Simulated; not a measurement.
## Run report: CsH, field-gradient calculation

The run: field-gradient calculation of CsH (R-3m, 2 atoms in the cell). Method and program: DFT, PBEsol, PAW with the program's default frozen-core files, scalar-relativistic, no spin polarisation.

The structure derives from an entry of the Crystallography Open Database. It belongs to a series of runs on one base structure; here: equal xy, yz and zx shear strains of -1 %, PAW files. Figures and captions count atoms from 1; the log counts them from 0 in places.

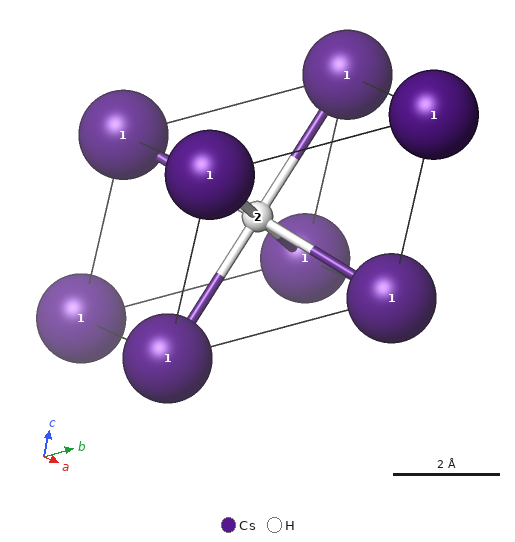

The structure (ball-and-stick view of the cell of the calculation, seen slightly off an axis; atoms are numbered from 1 in the order of the input). Near neighbours in the crystal (not all of them lie inside the picture): Cs has 6 H at 3.19 Å; H has 6 Cs at 3.19 Å.

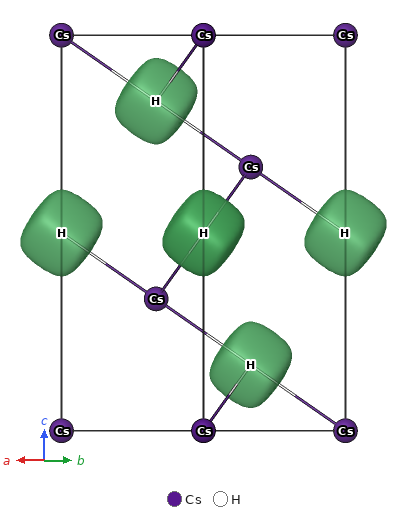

Isosurface of the ELF at 0.85 (green), seen along [110]. Core shells and regions of very low density are left out. Sticks mark near contacts. The outline is the cell set on symmetry axes. Profiles from the grid: Cs–H (3.19 Å): the ELF climbs to about 1 towards the hydrogen, as it does in any bond to H. The fields are those of the smooth PAW valence density.

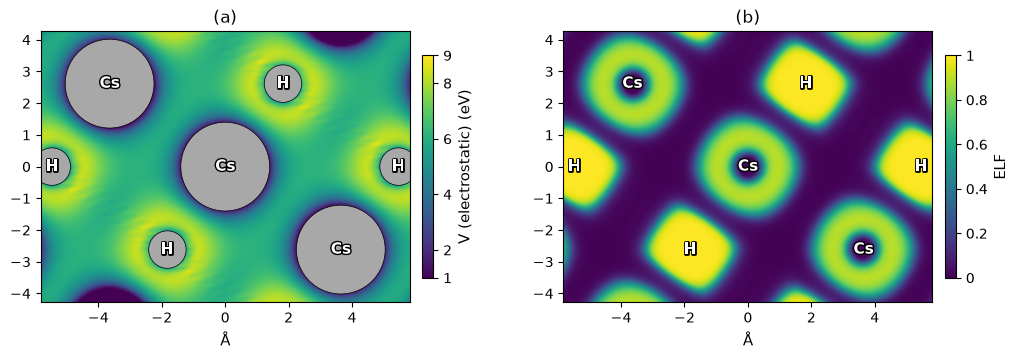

(a) electrostatic potential energy of an electron; (b) ELF on the (110) plane of the conventional cell. Grey discs, where drawn, cover atomic cores. The section cuts through Cs and H sites. Cs–H (3.19 Å): the ELF climbs to about 1 towards the hydrogen. The strong features right at Cs lie inside the PAW spheres (semicore, d or f shells) and say nothing about bonding. Outside the cores the potential energy rises away from the atoms and is highest about 1.0 Å from the nearest atoms; outside the discs it spans about 7 eV, and its zero is arbitrary.

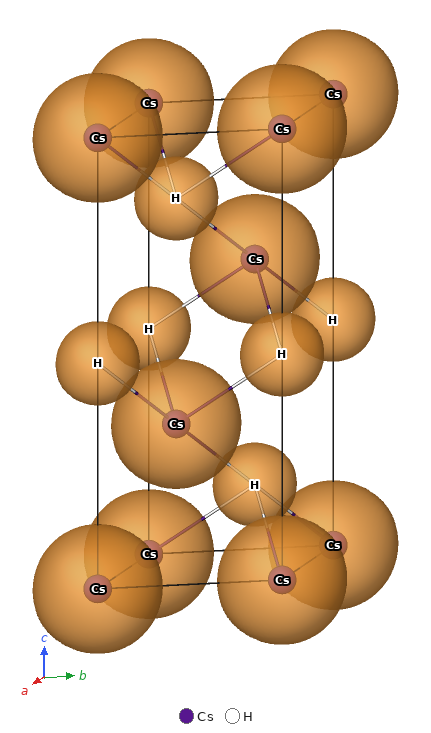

Isosurface of the valence pseudo-density at 0.1 e/Å³ (orange), seen slightly off an axis. Sticks mark near contacts. The outline is the cell set on symmetry axes. At this value the density breaks into separate islands; it holds about 85 % of the electrons treated as valence (semicore included). It is pinched off along the Cs–H (3.19 Å) contacts. On the grid the lowest density along these lines, outside the cores, is 0.07 e/Å³ (Cs–H, 3.19 Å).

The input that produced these results follows, with the program's output.

### Input
```yaml
crystal:
  lattice:
    - [-0.03188, 3.17206, 3.17206]
    - [3.17206, -0.03188, 3.17206]
    - [3.17206, 3.17206, -0.03188]
  atoms:
    - { symbol: Cs, position: [0.0, 0.0, 0.0] }
    - { symbol: H, position: [0.5, 0.5, 0.5] }
kpoints:
  mp_grid: { grid: [8, 8, 8] }
scf:
  occupations: { method: fermi_dirac, width: 0.03 }
hamiltonian:
  xc: pbesol
  pseudopotentials: { kind: paw }
output:
  forces: true
  stress: true
  eigenvalues: true
  efg: { contact_densities: true }
  write_density: true
  write_potential: true
  elf: true
  volumetric_format: npy
```

Launch command:
```bash
dft run input.yaml --threads 1 --pin off --max-ram 3072MiB --backend cpu --events-out ev --progress --plain --runs-dir out
```

### Output
```
Cs: output.efg is read without spin–orbit coupling, which moves field gradients at and beside such atoms by some per cent and up to a factor of two; PAW files take it under magnetization.noncollinear and magnetization.spin_orbit
Engine: dft, x86_64-unknown-linux-gnu
Pseudopotentials: kind: paw
Pseudopotential: Cs, paw, valence charge 9, recommended cutoff 420 eV (normal), Cs.paw
Pseudopotential: H, paw, valence charge 1, recommended cutoff 420 eV (normal), H.paw
Functional definition: PBEsol
  exchange = pbesol_x
  correlation = pbesol_c
Crystal: 2 atoms, lattice volume = 64.797 Å³
Basis set: ecut = 420 eV, 1243 PW (Γ), exchange–correlation on 60×60×60 points (8 copies of the dense FFT grid, shifted against one another)
Bands: 9, of which v1, the nominal top of the filled ones, is band 5 counted from 1 (4 counted from 0)
Symmetry: 12 space group operations
Space group: R-3m (ITA 166), of the structure as read, at distance tolerance 4.0e-5 Å
k-points: 65 of 512
Non-local potential: Cs, projectors of the file, l = 0: 3, l = 1: 2, l = 2: 2, l = 3: 2
Non-local potential: H, projectors of the file, l = 0: 2, l = 1: 1
PAW form: soft (Blöchl's): semilocal exchange-correlation on the pseudo side does not see the compensation charge
PAW frozen core: Cs, regenerated for the run's functional, and the local potential with it (the file was generated under x = pbe(κ = 0.804, μ = 0.2195149727645171), c = pbe(β = 0.06672455060314922))
PAW one-centre angular grid: Cs, 194 points (default); XC on 64 Gauss nodes
PAW one-centre angular grid: H, 110 points (default); XC on 64 Gauss nodes
Initial density: superposition of atomic densities (neutral atoms: chi_scale 0, normalization atom), corrected by the library's trained network
Initial wavefunctions: pseudopotential atomic-orbital guess
Functional: x = pbesol(κ = 0.804, μ = 0.12345679012345678), c = pbesol(β = 0.046)
SCF iter   1: F=—  HF=-5601.797346 eV  |F-HF|=—  |Δ(HF+E_count)|=         —  Δρ=4.35e-3  dr2=1.28e-2  ethr=1.77e-3  ⟨swp⟩=6.6  Hψ=4977  notcnv=0
preconditioner: auto → none  [insulator: Δε(μ)=2.014 eV  Ē_g=11.355 eV  σ=0.030 eV  W_gap=1.00  n_scr=14 (ndim 8)  ℏωp=13.0 eV  f_vac=0.017  D(μ)=0.00/eV (n_scr^D=0)  ε∞_Penn≈2.3]
SCF iter   2: F=—  HF=-5601.793275 eV  |F-HF|=—  |Δ(HF+E_count)|=   4.07e-3  Δρ=9.11e-4  dr2=4.69e-4  ethr=1.28e-4  ⟨swp⟩=2.0  Hψ=1382  notcnv=0
SCF iter   3: F=—  HF=-5601.793216 eV  |F-HF|=—  |Δ(HF+E_count)|=   5.82e-5  Δρ=1.98e-4  dr2=1.82e-5  ethr=4.69e-6  ⟨swp⟩=2.0  Hψ=649  notcnv=0
SCF iter   4: F=—  HF=-5601.793222 eV  |F-HF|=—  |Δ(HF+E_count)|=   5.36e-6  Δρ=4.92e-5  dr2=8.40e-7  ethr=1.82e-7  ⟨swp⟩=2.0  Hψ=897  notcnv=0
iter 5 did not close the SCF: its close was put off for the readings that it lacked (scf_convergence_deferred on its scf_iter line)
SCF iter   5: F=-5601.793222 eV  HF=-5601.793222 eV  |F-HF|=1.23e-8  |Δ(HF+E_count)|=   4.45e-7  Δρ=6.21e-6  dr2=1.86e-8  ethr=8.40e-9  ⟨swp⟩=2.5  Hψ=884  notcnv=0
SCF iter   6: F=-5601.793222 eV  HF=-5601.793222 eV  |F-HF|=3.59e-10  |Δ(HF+E_count)|=   7.04e-9  Δρ=5.79e-7  dr2=2.18e-10  ethr=1.86e-10  ⟨swp⟩=5.6  Hψ=2982  notcnv=0
SCF 1 converged in 6 iterations: F = -5601.793222 eV  dr2 = 2.18e-10
  greatest PAW one-centre occupation: 0.927 electrons in one spin orbital (limit 2), on the Cs atom at site 0 (counted from 0), in its partial waves of l = 0
SCF converged after 6 iterations
Free energy (F): -5601.793222 eV
Harris-Foulkes:  -5601.793222 eV  (|F-HF|=3.59e-10)
Internal energy: -5601.793222 eV  (E = F + TS)
E sigma→0 (E₀):  -5601.793222 eV
Fermi energy:    4.306480 eV
--- Per-component energies (eV) ---
  E_band       = -61.113410
  E_kinetic    = 154.915202
  E_local      = -265.795660  (includes V_loc(G=0)·N_el)
  E_nonlocal   = 32.392185
  E_hartree    = 88.538755
  E_xc         = -181.415477
  E_vxc        = -137.489649  (∫ρ·V_xc dr)
  E_paw        = -4983.883521  (= ΣΔE_a)
  E_vpaw       = -22.212088  (= ΣTr[D̂ρ^β])
  E_aug_tail   = -0.001049  (compensation charges beyond the density's cutoff)
  E_ewald      = -446.687818
  E_core_change = 0.144160  (= ΣΔE_core)
  E_smearing   = -0.000000  (= −TS)
  E_closure    = -0.000000  (closes the sum)
  Σ components = -5601.793222   (vs F -5601.793222, Δ=0.00e0)
--- Forces (eV/Å), atoms counted from 1 ---
  atom   1  Cs     0.00000000    -0.00000000    -0.00000000
  atom   2  H     -0.00000000     0.00000000     0.00000000
  max |Σ_I F_I| component: 2.22e-31 eV/Å
--- Stress (GPa, compression-positive) ---
       -0.523838       0.053879       0.053879
        0.053879      -0.523838       0.053879
        0.053879       0.053879      -0.523838
  P = ⅓ Tr σ = -0.5238 GPa (-5.238 kbar)
--- PAW observables at the nuclei: V_zz in 10²¹ V/m², potentials from the cell's mean, atoms counted from 1 ---
  atom   1  Cs V_zz =    +0.681988   η = 0.0000   by run symmetry: allowed
            electrostatic potential = -9371.789416 V   contact ρ = 1897992.154564 e/Å³
  atom   2  H  V_zz =    -0.001699   η = 0.0000   by run symmetry: allowed
            electrostatic potential = -41.333458 V   contact ρ = 2.442871 e/Å³
--- Band table (eV; the first three rows and the last of 65) ---
  k-point 0: bands = ["-18.2120", "-4.6522", "-4.6522", "-4.6424", "1.4560", "8.3253", "8.3253", "8.4576", "9.0549"]
  k-point 1: bands = ["-18.2009", "-4.7929", "-4.6651", "-4.6580", "1.6982", "7.8176", "8.4232", "8.5472", "8.8690"]
  k-point 2: bands = ["-18.1739", "-5.1053", "-4.6960", "-4.6924", "2.2811", "6.7327", "8.3328", "8.4654", "9.0123"]
  k-point 64: bands = ["-18.1292", "-5.5101", "-4.7540", "-4.7540", "3.2415", "5.3860", "7.8680", "7.8680", "10.2935"]
```

### File rho_z.tsv
```
# z_ang	rho[e/angstrom^3]
# format = dft-planar-average/11
# lattice	-0.031880000	3.172060000	3.172060000
# lattice	3.172060000	-0.031880000	3.172060000
# lattice	3.172060000	3.172060000	-0.031880000
# sites	2
# site	55	0.000000000	0.000000000	0.000000000
# site	1	3.156120000	3.156120000	3.156120000
0.000000	2.533015e-1
0.149536	2.535366e-1
0.299072	2.530825e-1
0.448608	2.486723e-1
0.598144	2.363281e-1
0.747681	2.138395e-1
0.897217	1.829033e-1
1.046753	1.488966e-1
1.196289	1.180476e-1
1.345825	9.470977e-2
1.495361	8.028043e-2
1.644897	7.406485e-2
1.794433	7.441778e-2
1.943970	7.927812e-2
2.093506	8.575755e-2
2.243042	8.894080e-2
2.392578	8.575755e-2
2.542114	7.927812e-2
2.691650	7.441778e-2
2.841186	7.406485e-2
2.990722	8.028043e-2
3.140258	9.470977e-2
3.289795	1.180476e-1
3.439331	1.488966e-1
3.588867	1.829033e-1
3.738403	2.138395e-1
3.887939	2.363281e-1
4.037475	2.486723e-1
4.187011	2.530825e-1
4.336547	2.535366e-1
```

### File v_z.tsv
```
# z_ang	v_es[eV]	v_tot[eV]
# format = dft-planar-average/11
# xc	pbesol
# density_cutoff_ev	1680
# datasets	Cs=:simpson_from_first_knot:soft:shift=-1117510	H=:simpson_from_first_knot:soft
# lattice	-0.031880000	3.172060000	3.172060000
# lattice	3.172060000	-0.031880000	3.172060000
# lattice	3.172060000	3.172060000	-0.031880000
# sites	2
# site	55	0.000000000	0.000000000	0.000000000
# site	1	3.156120000	3.156120000	3.156120000
0.000000	-1.120789e0	-1.027700e1
0.149536	-1.045724e0	-1.015155e1
0.299072	-8.207608e-1	-9.775072e0
0.448608	-4.341058e-1	-9.140288e0
0.598144	1.291204e-1	-8.252557e0
0.747681	8.925833e-1	-7.123352e0
0.897217	1.853494e0	-5.793993e0
1.046753	2.959122e0	-4.344047e0
1.196289	4.063785e0	-2.927195e0
1.345825	4.985302e0	-1.730445e0
1.495361	5.599633e0	-8.895588e-1
1.644897	5.966222e0	-3.586116e-1
1.794433	6.070297e0	-1.569967e-1
1.943970	5.886704e0	-2.939396e-1
2.093506	5.635693e0	-5.257542e-1
2.243042	5.504483e0	-6.518307e-1
2.392578	5.635693e0	-5.257542e-1
2.542114	5.886704e0	-2.939396e-1
2.691650	6.070297e0	-1.569967e-1
2.841186	5.966222e0	-3.586116e-1
2.990722	5.599633e0	-8.895588e-1
3.140258	4.985302e0	-1.730445e0
3.289795	4.063785e0	-2.927195e0
3.439331	2.959122e0	-4.344047e0
3.588867	1.853494e0	-5.793993e0
3.738403	8.925833e-1	-7.123352e0
3.887939	1.291204e-1	-8.252557e0
4.037475	-4.341058e-1	-9.140288e0
4.187011	-8.207608e-1	-9.775072e0
4.336547	-1.045724e0	-1.015155e1
```

### Results in brief

```csv
quantity,value
outcome,converged
space group (tolerance 0.01 Å),R-3m (166)
electrons treated,10
free energy,−5601.7932 eV
Fermi energy,4.306 eV
gap on the k-point mesh,2.14 eV
pressure,−0.52 GPa
field gradient V_zz (10²¹ V/m²),"Cs 0.68, H −0.0017"
largest force (length of the vector),under 0.001 eV/Å
hardware,"1 thread of Intel Xeon (Granite Rapids), 64 GiB of memory available, shared host"
wall time,2.6 s
peak memory,0.43 GiB
```

### Notes

The program warns: the field gradients leave out spin–orbit coupling.
